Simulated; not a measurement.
# KAsF6 (R-3): V_K, q = −1, part 2 of 2

Wanted: the geometry of V_K at charge −1 in KAsF6 (R-3), and the states that it brings. We take a cell of 64 host atoms with 1 K taken out.

Plane-wave PAW DFT, PBEsol; relaxation and single points of a defect supercell at fixed charge in a uniform background.

So far: Starting point; Geometry, PBEsol.

**3. Single point**

Level of this step: plane-wave PAW DFT, PBEsol; single point of a charged defect supercell on the structure relaxed with PBEsol.

The relaxed structure is kept and the sampling changed to a 2×2×2 shifted mesh. This run also reports how far each state near the gap is spread.

The sampling is now a 2×2×2 shifted mesh.

qm1.point/input.yaml reads:

```yaml
crystal:
  checkpoint: "../qm1.relax.run"
  host: checkpoint
total_charge: -1
basis:
  ecutwfc: 420
  xc_grid: 2
hamiltonian:
  xc: pbesol
kpoints:
  mp_grid: { grid: [2, 2, 2], shift: [0.5, 0.5, 0.5] }
scf:
  occupations: { method: fermi_dirac, width: 0.01 }
  max_iter: 60
output:
  forces: true
  eigenvalues: true
  charged_corrections:
    epsilon: [1.98, 1.98, 2.03]
    static_epsilon: [8.0, 8.0, 5.61]
    defect_position: [0.25, 0.25, 0.25]
  eigenstates: { localisation: true }
  populations: true
  band_densities: [{ bands: [v1, v1] }, { bands: [c1, c1] }]
  write_density: true
  write_potential: true
  volumetric_format: npy
  elf: true
checkpoint:
  read: "../qm1.relax.run"
  write: "../qm1.point.run"
  compress: false
  write_wavefunctions: false
  write_every: 100000
```

The run is started by

```console
$ dft run input.yaml --threads 4 --pin off --max-ram 7536MiB --backend cpu --events-out ev --progress --plain --runs-dir out
```

Numbers of over 12 decimals in the logs are rounded to 6 here.

What it wrote:

```text
[...]
crystal.checkpoint: the structure is that of <dir>, a `relax` run, at its step 8: its result, under pbesol at a charge of -1 e; 63 atoms read, 0 with a starting moment; crystal.structure_sha256 for this input is
[...]
Crystal: 63 atoms, lattice volume = 929.417 Å³
Basis set: ecut = 420 eV, 18215 PW (Γ), exchange–correlation on 144×144×144 points (8 copies of the dense FFT grid, shifted against one another)
Bands: 323, of which v1, the nominal top of the filled ones, is band 260 counted from 1 (259 counted from 0)
Symmetry: 1 space group operations
[...]
k-points: 4 of 8 (time reversal used)
[...]
SCF iter   3: F=-87552.986497 eV  HF=-87552.986497 eV  |F-HF|=1.72e-8  |Δ(HF+E_count)|=   7.16e-7  Δρ=2.12e-6  dr2=1.32e-8  ethr=1.58e-11  ⟨swp⟩=5.0  Hψ=7069  notcnv=0
SCF 1 converged in 3 iterations: F = -87552.986497 eV  dr2 = 1.32e-8
[...]
WARN: The input density's exchange-correlation potential varies sharply where the density is thin. Do not read a vacuum level from v_tot or v_xc, or from such a field of the output density. [...]
SCF converged after 3 iterations
Free energy (F): -87552.986497 eV
[...]
Internal energy: -87552.986497 eV  (E = F + TS)
E sigma→0 (E₀):  -87552.986497 eV
Fermi energy:    2.980541 eV
[...]
--- Forces (eV/Å), atoms counted from 1 ---
  atom   1  As     0.00465212    -0.00144346     0.00247585
  atom   2  F     -0.00011012     0.00019459     0.00059378
  atom   3  F     -0.00101405    -0.00029635    -0.00231305
  atom   4  F     -0.00034297     0.00238586    -0.00051346
  atom   5  F     -0.00160521    -0.00236123    -0.00098807
  atom   6  F     -0.00273250     0.00009202    -0.00295667
  atom   7  F      0.00211509    -0.00257366    -0.00122351
  [... 5 atoms left out ...]
  atom  13  F      0.00006679    -0.00220205     0.00096907
  [... 8 atoms left out ...]
  atom  22  F      0.00061321    -0.00001237    -0.00095913
  [... 13 atoms left out ...]
  atom  36  F      0.00067509     0.00131214    -0.00078491
  [... 2 atoms left out ...]
  atom  39  F     -0.00125790    -0.00169355    -0.00064161
  [... 24 atoms left out ...]
  max |Σ_I F_I| component: 2.47e-5 eV/Å
[...]
F Makov-Payne    = n/a  (the rows are of the electrons' constant alone; dft place-levels tells what screens the charge)
[...]
--- Band table (eV) ---
[...]
[... further k-points left out ...]
--- Löwdin populations: 63 sites ---
  site symbol       q [e]
     0     As     12.7658
     1      F      7.4333
     2      F      7.4334
     3      F      7.4333
     4      F      7.4333
     5      F      7.4332
     6      F      7.4334
  [... 5 atoms left out ...]
    12      F      7.4472
  [... 8 atoms left out ...]
    21      F      7.4476
  [... 13 atoms left out ...]
    35      F      7.4471
  [... 2 atoms left out ...]
    38      F      7.4470
  [... 24 atoms left out ...]
  spilling = 0.005057 (of n_electrons = 520.000000)
--- Band densities, each state counted as filled ---
  window                                       electrons  max residual (eV)  cut levels
  bands: [v1, v1]                               2.000000             3.5e-9           0
  bands: [c1, c1]                               2.000000             1.3e-5           0
```

It took 83 s on 4 threads of Arm Neoverse V2, shared host; peak memory 5 GiB; 5.4 min of CPU time.

Under PBEsol at a 2×2×2 shifted mesh the largest force component on this structure is 0.02 eV/Å.

States next to the filling edge at the first k-point, on the run's own zero (eigenstates.tsv). The participation number counts the atoms that a state is spread over, of 63; bands count from 0.

```tsv
spin	band	energy (eV)	occupation	participation	largest share on	share
both	254	0.096	2.00	8.6	F18	0.17
both	255	0.097	2.00	10.1	F11	0.15
both	256	0.102	2.00	9.8	F22	0.16
both	257	0.103	2.00	8.4	F36	0.18
both	258	0.181	2.00	14.3	F11	0.09
both	259	0.209	2.00	20.2	F36	0.07
both	260	5.872	0.00	47.7	As9	0.04
both	261	6.120	0.00	24.9	As33	0.08
both	262	6.121	0.00	25.1	As17	0.10
both	263	6.255	0.00	45.1	As1	0.05
both	264	6.272	0.00	23.5	As33	0.09
```

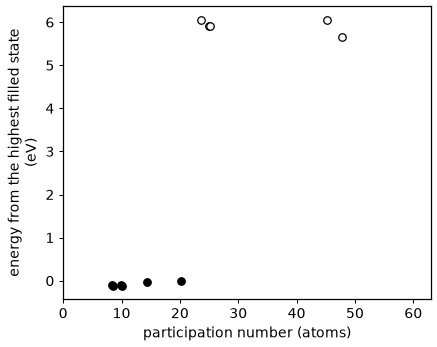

States next to the filling edge at the first k-point: energy against spread. Filled marks are occupied, open marks empty.

Under PBEsol at the first k-point of a 2×2×2 shifted mesh, the highest filled state is spread over 20 of 63 atoms, and the lowest empty one, 5.66 eV above it, is spread over 48 of 63 atoms.

Löwdin populations of the atoms near the centre, and their excess over far atoms of the same element, which can also hold differences between inequivalent host sites (the log counts sites from 0):

```tsv
atom	distance from the centre (Å)	electrons	excess
F2	2.96	7.433	-0.030
F4	2.97	7.433	-0.030
F5	2.97	7.433	-0.030
F6	2.97	7.433	-0.030
F3	2.97	7.433	-0.030
F7	2.98	7.433	-0.030
F13	3.06	7.447	-0.016
F36	3.06	7.447	-0.017
```

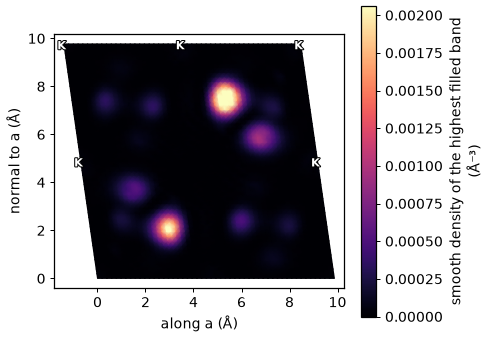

Smooth density of the highest filled band in the ac plane at fractional y = 0.250, through the centre, with atoms of K within 0.45 Å of it.

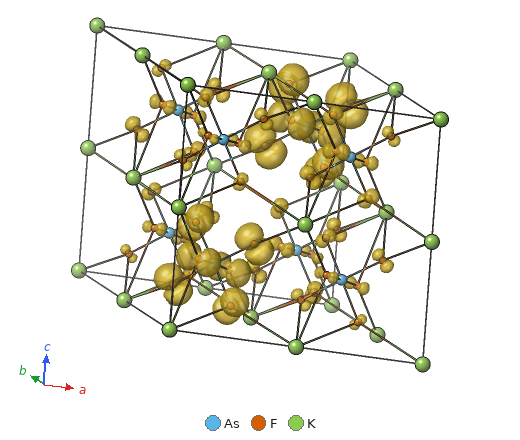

Surface of smooth density of the highest filled band = 0.017 Å⁻³, which holds about 70 % of the integral of its size.

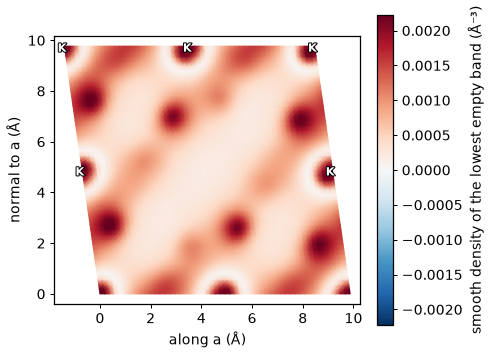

Smooth density of the lowest empty band in the ac plane at fractional y = 0.250, through the centre, with atoms of K within 0.45 Å of it.

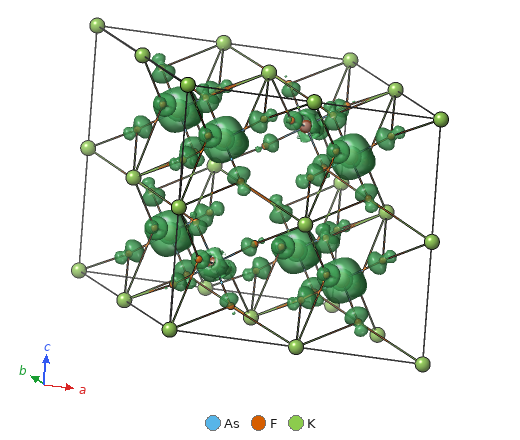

Surfaces of smooth density of the lowest empty band = ±0.016 Å⁻³, which hold about 50 % of the integral of its size. The two colours are the two signs.

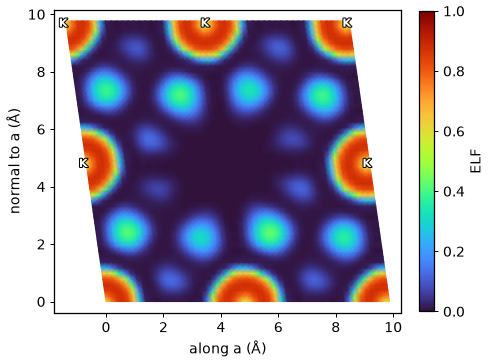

ELF in the ac plane at fractional y = 0.250, through the centre, with atoms of K within 0.45 Å of it. It is the smooth field of the valence electrons, not physical close to the nuclei.

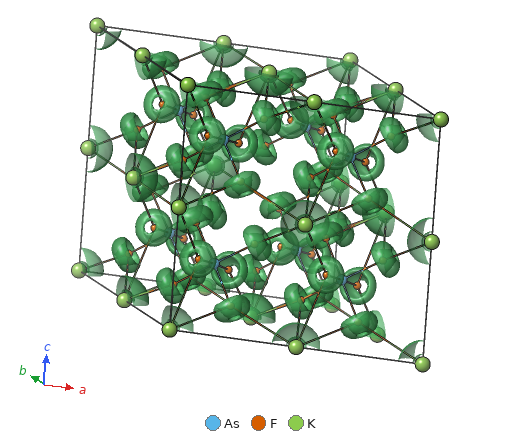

Surface of ELF = 0.81.

**4. Outcome**

```json
{
 "charge": "−1",
 "total moment": "none, the run has no spin polarisation",
 "energy gained in the first finished relaxation of this state as set up": "1.22 eV, from the randomly displaced start",
 "largest displacement from the ideal sites": "0.12 Å",
 "atoms nearest to the centre": "F 2.96, F 2.97, F 2.97, F 2.97, F 2.97, F 2.98 Å",
 "highest filled state at the first k-point": "spread over 20 of 63 atoms",
 "lowest empty state at the first k-point": "5.66 eV above it, spread over 48 of 63 atoms"
}
```

In words: At charge −1 the cell relaxes by 1.22 eV from its start (a figure that depends in part on that start) in its first finished relaxation; after the last one (PBEsol) atoms stand up to 0.12 Å from the ideal sites; at the first k-point the highest filled state is spread over 20 of 63 atoms and the lowest empty one lies 5.66 eV above it. The energy fell by 1.220 eV from the randomly displaced start; against the sites as typed, F22 ends farthest off, by 0.12 Å, once the mean shift is taken out. Limits: PBEsol makes the gap too small and tends to spread out bound carriers.

[Logs are printed without paths, hosts, clocks, repeated set-up lines and the standing remarks that a program may print on its own settings, such as how far it seeks lower states.]

[Hosts, paths, dates, database ids (printed as entryN), source tags and the programs' standing remarks are cut or masked in the printed files.]

[A defect's name tells the site on which it was built; relaxed atoms can leave that site.]

[For some hosts the program warned that the k-mesh of the response run may be too coarse for force constants and the static dielectric constant; such warnings are not shown here.]
